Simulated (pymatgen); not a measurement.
# Diffraction lines of SrMnO₃

SrMnO₃, hexagonal, space group P6₃/mmc (No. 194), with a = 5.443 Å and c = 9.070 Å. What is shown is a simulation from the crystal structure: Ag Kα radiation (0.5609 Å), from 2° to 20°, kinematic theory, the atoms at rest. Lines under 0.5 % of the strongest are left out.

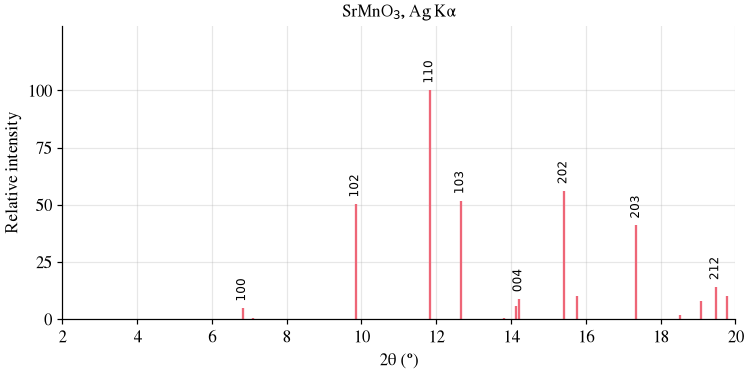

(110) dominates at 2θ = 11.83° (d = 2.722 Å). The next strongest, (202) at 15.41°, reaches 56 % of it. The first line, (100) at 6.82°, comes from the widest-spaced planes that reflect noticeably, 4.714 Å apart. Five lines reach a fifth of the strongest: (102), (110), (103), (202) and (203).

The nine strongest lines:

```
2θ (°)  d (Å)  hkl  planes  relative intensity
  9.85  3.268  102      12                  50
 11.83  2.722  110       6                 100
 12.65  2.545  103      12                  52
 14.21  2.268  004       2                   9
 15.41  2.091  202      12                  56
 15.78  2.043  104      12                  10
 17.35  1.859  203      12                  41
 19.47  1.658  212      24                  14
 19.76  1.634  204      12                  10
```

Cost of the run (pymatgen, X-ray powder pattern, SrMnO3): 1.2 s of wall time on 1 thread of Arm Neoverse V2, shared host.
